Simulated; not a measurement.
# Molecular dynamics, with input and output: CH$_{8}$GaNSi (part 1 of 2)

The run: molecular dynamics of CH$_{8}$GaNSi, SMILES [SiH3]C[NH][GaH2]. Method and program: RKS BLYP-d3bjatm/6-31G*.

The geometry comes from this level: PBE0-D4/def2-TZVP.

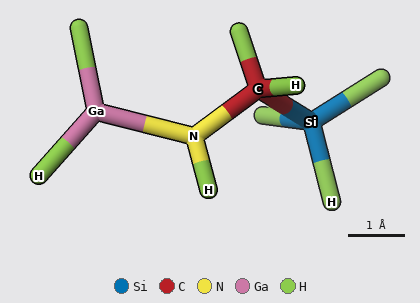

The starting structure (stick view, seen at a tilt). Sticks mark near contacts. Bond lengths as drawn: C–H 1.10 Å, C–N 1.45 Å, C–Si 1.89 Å, Ga–H 1.56 Å, Ga–N 1.82 Å, H–N 1.01 Å and H–Si 1.49 Å.

## Input
```yaml
crystal:
  periodic: [false, false, false]
  atoms:
    - {symbol: Si, position_ang: [-0.784383, 1.703424, 0.224657]}
    - {symbol: C, position_ang: [0.373067, 0.299125, 0.731429]}
    - {symbol: N, position_ang: [0.732625, -0.520112, -0.410712]}
    - {symbol: Ga, position_ang: [0.311023, -2.264347, -0.709378]}
    - {symbol: H, position_ang: [-0.145841, 2.481858, -0.873324]}
    - {symbol: H, position_ang: [-1.072918, 2.627847, 1.357712]}
    - {symbol: H, position_ang: [-2.062398, 1.136143, -0.282569]}
    - {symbol: H, position_ang: [-0.140896, -0.320753, 1.473557]}
    - {symbol: H, position_ang: [1.257555, 0.703896, 1.242679]}
    - {symbol: H, position_ang: [1.230963, -0.006615, -1.121872]}
    - {symbol: H, position_ang: [0.786921, -2.870429, -2.065150]}
    - {symbol: H, position_ang: [-0.485718, -2.970037, 0.432971]}
basis:
  gaussian: {orbitals: "6-31G*"}
hamiltonian: {xc: {name: BLYP}, dispersion: d3bjatm}
md: {timestep: 1 fs, n_steps: 50, ensemble: nvt_langevin, temperature: 1500, initial_velocities: maxwell_boltzmann, friction: 0.01, seed: 653}
```

Machine: 4 threads of Arm Neoverse V2, 23 GiB of memory available, shared host.

Launch command:
```bash
dft run in.yaml --threads 4 --pin off --events-out ev --progress --plain --max-ram 10444MiB
```

## The program's output
```
Functional definition: BLYP
  name "BLYP"
  cite "Becke, Phys. Rev. A 38, 3098 (1988) doi:10.1103/PhysRevA.38.3098"
  cite "Lee, Yang & Parr, Phys. Rev. B 37, 785 (1988) doi:10.1103/PhysRevB.37.785"
  parameter beta = 0.0042
  parameter a = 0.04918
  parameter b = 0.132
  parameter c = 0.2533
  parameter d = 0.349
  exchange = b88_x(beta = beta)
  correlation = lyp_c(a = a, b = b, c = c, d = d)
1305 factors; their error is unknown
mean field evaluation 1: about -62892.8876 eV, gradient 7.6e1 eV
mean field evaluation 2: about -62822.2889 eV, gradient 1.6e2 eV
mean field evaluation 4: about -62904.3615 eV, gradient 1.8e1 eV
mean field evaluation 8: about -62904.8785 eV, gradient 2.6e-1 eV
mean field evaluation 16: about -62904.8096 eV, gradient 1.9e-4 eV
mean field -62904.80964425 eV, -2311.7091160149 hartree, gradient 1.7e-5 eV, S^2 0.000000; 0 other end points of the search recorded, 0 dependent functions left out
the calculation of the forces begins
reference -62904.81005467 eV, -2311.7091310973 hartree; 33, 33 occupied and 67, 67 virtual orbitals, 1305 factors
md step     0: t =     0.00 fs  T =  1375.0 K  F+E_penalty+E_count = -62905.34700119 eV  E_kin = 2.132790 eV  (29 SCF iters)
these checks for a lower state are left out or cut short: starts, cluster_reference, orbital_swaps, neighbouring_geometries, increment
1305 factors; their error is unknown
mean field -62904.49413479 eV, -2311.6975212561 hartree, gradient 8.0e-6 eV, S^2 0.000000; 0 other end points of the search recorded, 0 dependent functions left out
the calculation of the forces begins
reference -62904.49454422 eV, -2311.6975363023 hartree; 33, 33 occupied and 67, 67 virtual orbitals, 1305 factors
md step     1: t =     1.00 fs  T =  1235.8 K  F+E_penalty+E_count = -62905.03258483 eV  E_kin = 1.916838 eV  (32 SCF iters, 3 dispersion substeps)
[... from here on the SCF iterations and repeated set-up lines of each step are left out, up to the last step ...]
md step     2: t =     2.00 fs  T =   924.6 K  F+E_penalty+E_count = -62904.49139873 eV  E_kin = 1.434101 eV  (32 SCF iters, 3 dispersion substeps)
md step     3: t =     3.00 fs  T =   781.6 K  F+E_penalty+E_count = -62904.27651320 eV  E_kin = 1.212317 eV  (32 SCF iters, 3 dispersion substeps)
md step     4: t =     4.00 fs  T =   844.1 K  F+E_penalty+E_count = -62904.39278754 eV  E_kin = 1.309266 eV  (32 SCF iters, 3 dispersion substeps)
md step     5: t =     5.00 fs  T =   948.2 K  F+E_penalty+E_count = -62904.52106496 eV  E_kin = 1.470798 eV  (32 SCF iters, 3 dispersion substeps)
md step     6: t =     6.00 fs  T =   964.4 K  F+E_penalty+E_count = -62904.58154333 eV  E_kin = 1.495970 eV  (32 SCF iters, 3 dispersion substeps)
md step     7: t =     7.00 fs  T =   897.0 K  F+E_penalty+E_count = -62904.62427897 eV  E_kin = 1.391300 eV  (32 SCF iters, 3 dispersion substeps)
md step     8: t =     8.00 fs  T =   822.8 K  F+E_penalty+E_count = -62904.58950745 eV  E_kin = 1.276192 eV  (31 SCF iters, 3 dispersion substeps)
md step     9: t =     9.00 fs  T =   811.5 K  F+E_penalty+E_count = -62904.50301007 eV  E_kin = 1.258761 eV  (32 SCF iters, 3 dispersion substeps)
md step    10: t =    10.00 fs  T =   734.5 K  F+E_penalty+E_count = -62904.41187017 eV  E_kin = 1.139372 eV  (32 SCF iters, 3 dispersion substeps)
md step    11: t =    11.00 fs  T =   708.7 K  F+E_penalty+E_count = -62904.29926839 eV  E_kin = 1.099203 eV  (32 SCF iters, 3 dispersion substeps)
md step    12: t =    12.00 fs  T =   731.2 K  F+E_penalty+E_count = -62904.29176061 eV  E_kin = 1.134126 eV  (32 SCF iters, 3 dispersion substeps)
md step    13: t =    13.00 fs  T =   849.1 K  F+E_penalty+E_count = -62904.50203290 eV  E_kin = 1.317096 eV  (31 SCF iters, 3 dispersion substeps)
md step    14: t =    14.00 fs  T =   835.2 K  F+E_penalty+E_count = -62904.54425155 eV  E_kin = 1.295518 eV  (31 SCF iters, 3 dispersion substeps)
md step    15: t =    15.00 fs  T =   791.5 K  F+E_penalty+E_count = -62904.39207233 eV  E_kin = 1.227650 eV  (32 SCF iters, 3 dispersion substeps)
md step    16: t =    16.00 fs  T =   705.7 K  F+E_penalty+E_count = -62904.24046200 eV  E_kin = 1.094681 eV  (31 SCF iters, 3 dispersion substeps)
md step    17: t =    17.00 fs  T =   716.9 K  F+E_penalty+E_count = -62904.18773205 eV  E_kin = 1.111987 eV  (32 SCF iters, 3 dispersion substeps)
md step    18: t =    18.00 fs  T =   804.5 K  F+E_penalty+E_count = -62904.29435622 eV  E_kin = 1.247919 eV  (30 SCF iters, 3 dispersion substeps)
md step    19: t =    19.00 fs  T =   973.0 K  F+E_penalty+E_count = -62904.42815295 eV  E_kin = 1.509206 eV  (32 SCF iters, 3 dispersion substeps)
md step    20: t =    20.00 fs  T =   907.5 K  F+E_penalty+E_count = -62904.33221430 eV  E_kin = 1.407636 eV  (32 SCF iters, 3 dispersion substeps)
md step    21: t =    21.00 fs  T =   825.0 K  F+E_penalty+E_count = -62904.19425457 eV  E_kin = 1.279613 eV  (32 SCF iters, 3 dispersion substeps)
md step    22: t =    22.00 fs  T =   949.7 K  F+E_penalty+E_count = -62904.40353082 eV  E_kin = 1.473083 eV  (32 SCF iters, 3 dispersion substeps)
md step    23: t =    23.00 fs  T =  1079.5 K  F+E_penalty+E_count = -62904.62758407 eV  E_kin = 1.674501 eV  (32 SCF iters, 3 dispersion substeps)
md step    24: t =    24.00 fs  T =   967.3 K  F+E_penalty+E_count = -62904.41061911 eV  E_kin = 1.500351 eV  (32 SCF iters, 3 dispersion substeps)
md step    25: t =    25.00 fs  T =   799.1 K  F+E_penalty+E_count = -62904.02372007 eV  E_kin = 1.239556 eV  (32 SCF iters, 3 dispersion substeps)
md step    26: t =    26.00 fs  T =   699.5 K  F+E_penalty+E_count = -62903.79906928 eV  E_kin = 1.084960 eV  (32 SCF iters, 3 dispersion substeps)
md step    27: t =    27.00 fs  T =   812.4 K  F+E_penalty+E_count = -62903.88491982 eV  E_kin = 1.260162 eV  (32 SCF iters, 3 dispersion substeps)
md step    28: t =    28.00 fs  T =   944.1 K  F+E_penalty+E_count = -62904.16298771 eV  E_kin = 1.464486 eV  (32 SCF iters, 3 dispersion substeps)
md step    29: t =    29.00 fs  T =  1178.1 K  F+E_penalty+E_count = -62904.40363219 eV  E_kin = 1.827345 eV  (32 SCF iters, 3 dispersion substeps)
md step    30: t =    30.00 fs  T =  1132.3 K  F+E_penalty+E_count = -62904.39267582 eV  E_kin = 1.756352 eV  (32 SCF iters, 3 dispersion substeps)
md step    31: t =    31.00 fs  T =  1075.8 K  F+E_penalty+E_count = -62904.31371178 eV  E_kin = 1.668716 eV  (32 SCF iters, 3 dispersion substeps)
md step    32: t =    32.00 fs  T =  1150.4 K  F+E_penalty+E_count = -62904.52899905 eV  E_kin = 1.784409 eV  (32 SCF iters, 3 dispersion substeps)
md step    33: t =    33.00 fs  T =  1253.4 K  F+E_penalty+E_count = -62904.66882777 eV  E_kin = 1.944143 eV  (32 SCF iters, 3 dispersion substeps)
md step    34: t =    34.00 fs  T =  1117.1 K  F+E_penalty+E_count = -62904.38947263 eV  E_kin = 1.732696 eV  (32 SCF iters, 3 dispersion substeps)
md step    35: t =    35.00 fs  T =   787.0 K  F+E_penalty+E_count = -62903.93066418 eV  E_kin = 1.220788 eV  (32 SCF iters, 3 dispersion substeps)
md step    36: t =    36.00 fs  T =   700.9 K  F+E_penalty+E_count = -62903.71080590 eV  E_kin = 1.087156 eV  (32 SCF iters, 3 dispersion substeps)
md step    37: t =    37.00 fs  T =   907.2 K  F+E_penalty+E_count = -62903.90218129 eV  E_kin = 1.407240 eV  (30 SCF iters, 3 dispersion substeps)
md step    38: t =    38.00 fs  T =  1103.4 K  F+E_penalty+E_count = -62904.29520630 eV  E_kin = 1.711531 eV  (31 SCF iters, 3 dispersion substeps)
md step    39: t =    39.00 fs  T =  1286.8 K  F+E_penalty+E_count = -62904.50247822 eV  E_kin = 1.995904 eV  (30 SCF iters, 3 dispersion substeps)
md step    40: t =    40.00 fs  T =  1342.0 K  F+E_penalty+E_count = -62904.38424359 eV  E_kin = 2.081632 eV  (30 SCF iters, 3 dispersion substeps)
md step    41: t =    41.00 fs  T =  1274.7 K  F+E_penalty+E_count = -62904.25409271 eV  E_kin = 1.977216 eV  (32 SCF iters, 3 dispersion substeps)
md step    42: t =    42.00 fs  T =  1199.1 K  F+E_penalty+E_count = -62904.26380036 eV  E_kin = 1.860014 eV  (32 SCF iters, 3 dispersion substeps)
md step    43: t =    43.00 fs  T =  1129.1 K  F+E_penalty+E_count = -62904.14615898 eV  E_kin = 1.751380 eV  (31 SCF iters, 3 dispersion substeps)
md step    44: t =    44.00 fs  T =  1088.4 K  F+E_penalty+E_count = -62903.99241828 eV  E_kin = 1.688208 eV  (31 SCF iters, 3 dispersion substeps)
md step    45: t =    45.00 fs  T =  1053.9 K  F+E_penalty+E_count = -62903.88237731 eV  E_kin = 1.634794 eV  (32 SCF iters, 3 dispersion substeps)
md step    46: t =    46.00 fs  T =  1049.8 K  F+E_penalty+E_count = -62903.79513800 eV  E_kin = 1.628296 eV  (32 SCF iters, 3 dispersion substeps)
md step    47: t =    47.00 fs  T =   913.9 K  F+E_penalty+E_count = -62903.76761986 eV  E_kin = 1.417553 eV  (31 SCF iters, 3 dispersion substeps)
md step    48: t =    48.00 fs  T =  1123.5 K  F+E_penalty+E_count = -62903.86371570 eV  E_kin = 1.742606 eV  (32 SCF iters, 3 dispersion substeps)
md step    49: t =    49.00 fs  T =  1184.5 K  F+E_penalty+E_count = -62903.92655751 eV  E_kin = 1.837304 eV  (32 SCF iters, 3 dispersion substeps)
these checks for a lower state are left out or cut short: starts, cluster_reference, orbital_swaps, neighbouring_geometries, increment
1305 factors; their error is unknown
mean field -62903.08994950 eV, -2311.6459183984 hartree, gradient 8.9e-6 eV, S^2 0.000000; 0 other end points of the search recorded, 0 dependent functions left out
the calculation of the forces begins
reference -62903.09036286 eV, -2311.6459335892 hartree; 33, 33 occupied and 67, 67 virtual orbitals, 1305 factors
1305 factors; their error is unknown
mean field evaluation 416: about -62903.1067 eV, gradient 5.3e0 eV
mean field -62903.08994950 eV, -2311.6459183984 hartree, gradient 2.1e-5 eV, S^2 0.000000; 1 other end points of the search recorded, 0 dependent functions left out
the calculation of the forces begins
reference -62903.09036286 eV, -2311.6459335891 hartree; 33, 33 occupied and 67, 67 virtual orbitals, 1305 factors
md step    50: t =    50.00 fs  T =  1056.2 K  F+E_penalty+E_count = -62903.61174459 eV  E_kin = 1.638370 eV  (30 SCF iters, 3 dispersion substeps)
```

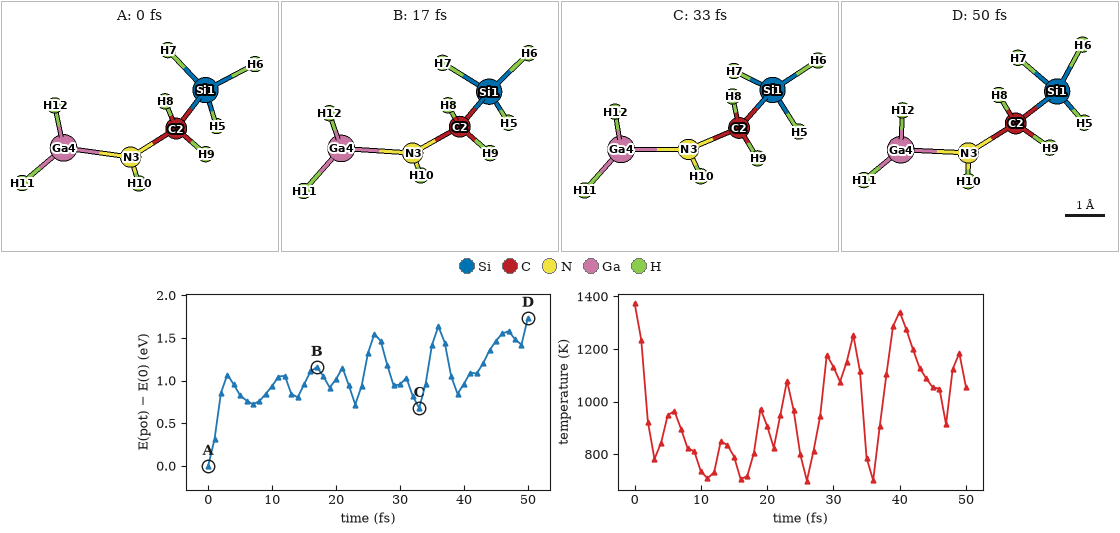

Frames of the molecular dynamics (ball-and-stick, seen at a tilt) above the curves, on which the letters mark them. The trajectory kept here has 51 frames over 50 fs. The temperature starts at 1375 K, ranges from 699 to 1375 K and averages 1052 K over the second half. The potential energy ends 1.735 eV above its first value. After an unweighted best fit of the last frame on the first, the root-mean-square displacement is 0.35 Å, and H5 has moved furthest (0.58 Å).

```
Total energy: -62903.61215795 eV, -2311.6651092049 hartree
Atom 0 at    -0.955460     1.895463     0.289143 Å, force    -2.832801    -3.588000     2.213980 eV/Å
Atom 1 at     0.346181     0.556324     0.336920 Å, force     0.837252    -1.401111     0.900674 eV/Å
Atom 2 at     0.435023    -0.522039    -0.657965 Å, force    -0.401431    -0.572777     3.582316 eV/Å
Atom 3 at     0.507368    -2.356843    -0.541063 Å, force    -0.542408     0.086351    -0.631469 eV/Å
Atom 4 at    -0.897982     2.805428    -0.729580 Å, force     0.386228     1.998599    -2.060321 eV/Å
Atom 5 at    -1.303872     2.361293     1.631242 Å, force     0.673077     0.908977     0.641545 eV/Å
Atom 6 at    -2.211903     1.072220     0.268163 Å, force    -0.438297     0.201314    -0.747888 eV/Å
Atom 7 at     0.363950    -0.095224     1.335954 Å, force     0.154870     2.123226    -1.333322 eV/Å
Atom 8 at     1.110931     1.356210     0.229378 Å, force     1.576742    -1.065864     0.465220 eV/Å
Atom 9 at     0.513681    -0.359063    -1.577849 Å, force     0.111068     2.044168    -4.536397 eV/Å
Atom 10 at     0.139094    -2.989884    -1.982058 Å, force     0.380865     0.034924     0.591445 eV/Å
Atom 11 at     0.613718    -2.620023     0.941672 Å, force     0.094834    -0.769809     0.914217 eV/Å
Dipole moment:     0.243092     0.216545    -0.133243 e Å
```

## Trajectory as extended XYZ (Å, eV, eV/Å), 17 of the 51 frames kept, from step=0 to step=50
```
12
Properties=species:S:1:pos:R:3:forces:R:3 step=0 time_fs=0.0 energy=-62905.34700 temperature=1375.0
Si   -0.7844    1.7034    0.2247   -0.2278   0.2301  -0.0831
C     0.3731    0.2991    0.7314   -0.0452   0.1636   0.3446
N     0.7326   -0.5201   -0.4107    0.0461  -0.1032   0.0383
Ga    0.3110   -2.2643   -0.7094   -0.1232  -0.5243  -0.1040
H    -0.1458    2.4819   -0.8733    0.0664   0.0968  -0.1243
H    -1.0729    2.6278    1.3577   -0.0386   0.1305   0.1372
H    -2.0624    1.1361   -0.2826   -0.1404  -0.0502  -0.0554
H    -0.1409   -0.3208    1.4736   -0.1190  -0.2076   0.1851
H     1.2576    0.7039    1.2427    0.2916   0.1073   0.1482
H     1.2310   -0.0066   -1.1219    0.3133   0.2694  -0.4514
H     0.7869   -2.8704   -2.0652    0.0723  -0.0526  -0.1869
H    -0.4857   -2.9700    0.4330   -0.0955  -0.0597   0.1516
12
Properties=species:S:1:pos:R:3:forces:R:3 step=3 time_fs=3.0 energy=-62904.27651 temperature=781.6
Si   -0.7788    1.7165    0.2181   -4.2526  -3.3326   2.8937
C     0.3633    0.3278    0.7215   -1.5809  -1.6298   2.2305
N     0.7205   -0.4760   -0.4278   -0.9860  -2.0729   1.0222
Ga    0.3225   -2.2762   -0.7042   -0.1843   0.1877   0.5059
H    -0.2470    2.4220   -0.7405    2.1736   2.8731  -3.7815
H    -1.2688    2.5520    1.3254    0.1210   0.4505   0.4480
H    -2.1142    1.0406   -0.3101    1.0465   0.5235   0.2213
H    -0.2113   -0.3711    1.6390    1.7496   1.7781  -2.4024
H     1.2701    0.7734    1.0969    0.7298   0.1766   1.0262
H     1.0941    0.0721   -1.1512    0.8663   0.8780  -1.5549
H     0.8097   -2.9106   -2.0167    0.1909  -0.1227  -0.5439
H    -0.4346   -3.0842    0.4427    0.1262   0.2905  -0.0653
```

Run time: the run behind this (12 atoms in its input) needed 55 s (wall time) on 4 threads of Arm Neoverse V2. The machine was shared, so the time is rough. The program was a development build.
